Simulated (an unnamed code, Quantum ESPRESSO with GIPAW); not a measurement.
# Polymorphs of KF and their 19F parameters

All values are calculated: GIPAW with PBE, plane-wave PAW files from pslibrary 1.0.0 recipes, without spin-orbit coupling (Quantum ESPRESSO with GIPAW, a patched development version). To turn shieldings into shifts, lines fitted to measured solids are used. 19F: δ = (115.5 − σ) / 1.179, zero at CFCl3, fitted to 7 measured values, from BaF2, CdF2, KF, LiF, MgF2, NaF and ZnF2, with a scatter of 6.5 ppm r.m.s. (CaF2 fall off this line, as semilocal functionals put their cations' empty d or f shells too low, and are left out), on σ without the shape term. Kinds of site that fitted badly were split off after the misses were seen, so the scatter is that of the points kept. Spans are on the shift scale, from tensors without the shape term.

Some cells are computed entries of the Materials Project and may be hypothetical forms.

2 structures of KF from crystal databases, some of which may be hypothetical or stable only far from ambient conditions:

```tsv
form	space group	atoms in the primitive cell	its edges (Å)	geometry	F sites
A	Fm-3m (Carobbiite)	2	3.78, 3.78, 3.78	atoms relaxed	bound to K6 (1 atom)
B	Pm-3m	2	3.26, 3.26, 3.26	as given	bound to K8 (1 atom)
```

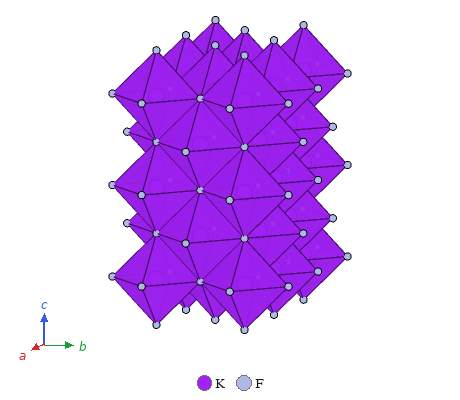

Form A (potassium purple, fluorine light blue). 2×1×2 conventional cells are drawn. Some periodic images of atoms are drawn too.

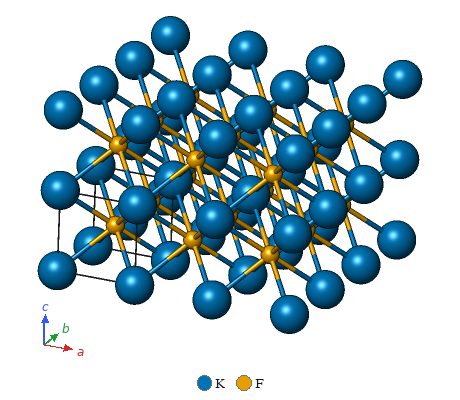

Form B (potassium blue, fluorine orange). 3×3×2 cells are drawn. Some periodic images of atoms are drawn too.

One of them gives these 19F lines:

```tsv
δ_iso (ppm)	relative area	span (ppm)
-121.8	1	0.0
```

Simulated spectrum, 19F MAS at 25 kHz, 20 T (801.6 MHz), lines broadened by 2 ppm; rigid lattice, with dipolar and J couplings left out: a single narrow line at -121.8 ppm.

Q: Which of the structures gives this set of lines?

Form A (Fm-3m). The calculated lines of all forms:

```tsv
form	δ_iso (ppm)	relative area	span (ppm)
A	-121.8	1	0.0
B	-143.9	1	0.0
```

What tells it apart: from B, the position, 22 ppm apart, the form with more neighbours being the more shielded.

Wall times in the study that this comes from, which may hold more runs than are used here (PBE, KF, 2 atoms), on shared hosts:

| program | run | k-mesh | cutoff | hardware | wall time |
| --- | --- | --- | --- | --- | --- |
| unnamed code | SCF and fields at the nuclei | 5×5×5 | 420 eV | 1 thread of Intel Xeon at 2.80GHz (Skylake/Cascade Lake) | 9.5 s |
| unnamed code | SCF and fields at the nuclei | 6×6×6 | 420 eV | 1 thread of Intel Xeon at 2.80GHz (Skylake/Cascade Lake) | 7.1 s |

Each time is that of one step. Some steps read the files of earlier runs, which need not all be listed here.

[Logs are printed without paths, hosts, clocks, repeated set-up lines and the standing remarks that a program may print on its own settings, such as how far it seeks lower states.]

[Hosts, paths, dates, database ids (printed as entryN), source tags and the programs' standing remarks are cut or masked in the printed files.]

[This study's Quantum ESPRESSO runs used a patched development version (8.0dev).]
